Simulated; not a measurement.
# Band structure of RbLuS₂

RbLuS₂ in the trigonal space group R3̄m, with a = 3.991 Å and c = 22.838 Å. The plot shows bands calculated with the PBEsol functional (a plane-wave cutoff of 420 eV and 9 × 9 × 9 k-points). Dots are the computed points. Zero is the top of the valence band.

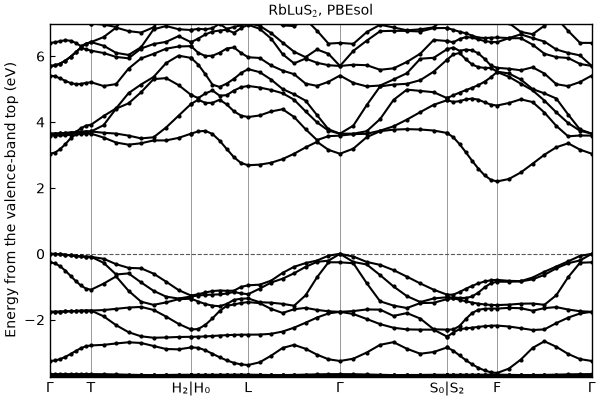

On the lines shown, the highest filled state is at Γ, the lowest empty one at F. That makes an indirect gap of 2.20 eV. Vertical transitions start at 2.99 eV, at F. PBEsol as a rule gives too small a gap, so the measured one is probably larger.

Measured cost of the runs behind these results (PBEsol, RbLuS2, 4 atoms, k-mesh 9×9×9, cutoff 420 eV), all on 2 threads of Intel Xeon Platinum 8259CL at 2.50GHz (Skylake/Cascade Lake), shared host:

| run | dense mesh | wall time |
| --- | --- | --- |
| relaxation of atoms | – | 31 s |
| SCF, dense-mesh levels and bands, from a saved state | 18×18×18 | 35 s |
